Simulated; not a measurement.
## CH4SSi: single-point calculation

- system: CH4SSi
- method: RHF-CCSD(T), frozen core/def2-TZVPP

The geometry comes from this level: PBE0-D4/def2-TZVP.

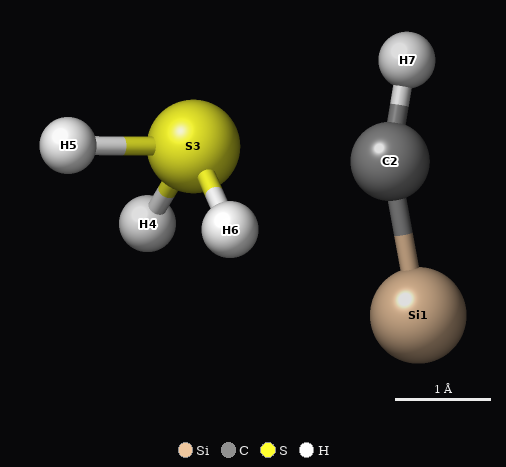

**Figure 1.** The input geometry (ball-and-stick view, seen at a tilt; atoms are numbered from 1 in the order of the input). Bond lengths as drawn: C–H 1.08 Å, C–Si 1.66 Å and H–S 1.33 to 1.46 Å.

Input file
```yaml
crystal:
  periodic: [false, false, false]
  atoms:
    - {symbol: Si, position_ang: [0.755792, -1.179229, 1.804449]}
    - {symbol: C, position_ang: [1.293546, -0.655390, 0.327051]}
    - {symbol: S, position_ang: [-0.459337, 0.484448, -0.610225]}
    - {symbol: H, position_ang: [-1.250275, -0.560877, -0.361745]}
    - {symbol: H, position_ang: [-1.621738, 1.187978, -1.133608]}
    - {symbol: H, position_ang: [-0.587390, 1.186367, 0.517108]}
    - {symbol: H, position_ang: [1.975053, -0.508267, -0.499304]}
basis:
  gaussian: {orbitals: def2-TZVPP}
correlation: {method: ccsd_t}
```

Run on 2 threads of Arm Neoverse V1, 23 GiB of memory available, shared host.

Launched with:
```bash
dft run in.yaml --threads 2 --pin off --events-out ev --progress --plain --max-ram 4352MiB
```

Output
```
Functional definition: HF
  name "HF"
  cite "Fock, Z. Phys. 61, 126 (1930) doi:10.1007/BF01340294"
  parent pbe
  exchange = exact_x
  correlation = 0
978 factors; integrals over basis functions are off by at most 9.1e-4 eV
mean field evaluation 1: about -19761.9852 eV, gradient 4.4e1 eV
mean field evaluation 2: about -19762.2144 eV, gradient 4.4e1 eV
mean field evaluation 4: about -19767.8379 eV, gradient 5.4e0 eV
mean field evaluation 8: about -19767.9942 eV, gradient 6.6e-1 eV
mean field evaluation 16: about -19768.0014 eV, gradient 2.1e-6 eV
mean field evaluation 32: about -19760.9925 eV, gradient 2.9e-1 eV
mean field evaluation 64: about -19760.9917 eV, gradient 2.5e-3 eV
mean field -19768.00140925 eV, -726.4606525572 hartree, gradient 2.1e-6 eV, S^2 0.000000; 0 other end points of the search recorded, 0 dependent functions left out; unrestricted orbitals would lower it
11 core orbitals not correlated: weight in the atoms' cores, before any rotation towards them, 1.000 or more for the frozen orbitals, at most 0.000 for the correlated occupied ones
reference -19768.00140925 eV, -726.4606525572 hartree; 9, 9 occupied and 151, 151 virtual orbitals, 978 factors
second order -13.49070672 eV of doubles, -0.00000000 eV of singles
cycle   1  -13.77767244 eV  change   -2.9e-1 eV  update   1.1e-1
cycle   2  -14.24502220 eV  change   -4.7e-1 eV  update   3.9e-2
cycle   3  -14.36927620 eV  change   -1.2e-1 eV  update   1.9e-2
cycle   4  -14.36245324 eV  change    6.8e-3 eV  update   5.3e-3
cycle   5  -14.36294019 eV  change   -4.9e-4 eV  update   3.4e-3
cycle   6  -14.36297881 eV  change   -3.9e-5 eV  update   1.4e-3
cycle   7  -14.36268887 eV  change    2.9e-4 eV  update   7.2e-4
cycle   8  -14.36283503 eV  change   -1.5e-4 eV  update   2.8e-4
cycle   9  -14.36282138 eV  change    1.4e-5 eV  update   1.0e-4
cycle  10  -14.36274602 eV  change    7.5e-5 eV  update   4.5e-5
cycle  11  -14.36276312 eV  change   -1.7e-5 eV  update   2.4e-5
cycle  12  -14.36276647 eV  change   -3.3e-6 eV  update   8.9e-6
```

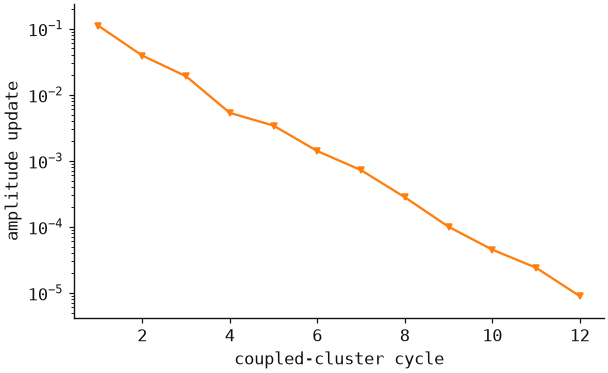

**Figure 2.** Convergence of the coupled-cluster equations: amplitude update against the coupled-cluster cycle. The residual falls at every step.

```
perturbative correction -0.83583148 eV, -0.0307162404 hartree
Total energy: -19783.20000720 eV, -727.0191907300 hartree
```

Key numbers

```tsv
quantity	value
outcome	converged
total energy	−19783.2000 eV
mean-field energy	−19768.0014 eV
CCSD correlation	−14.3628 eV
(T) correction	−0.8358 eV
T1 diagnostic	0.017
SCF solution under orbital rotations	stable within restricted orbitals
wall time	25 s (CPU time 48 s)
peak memory	1.3 GiB
```
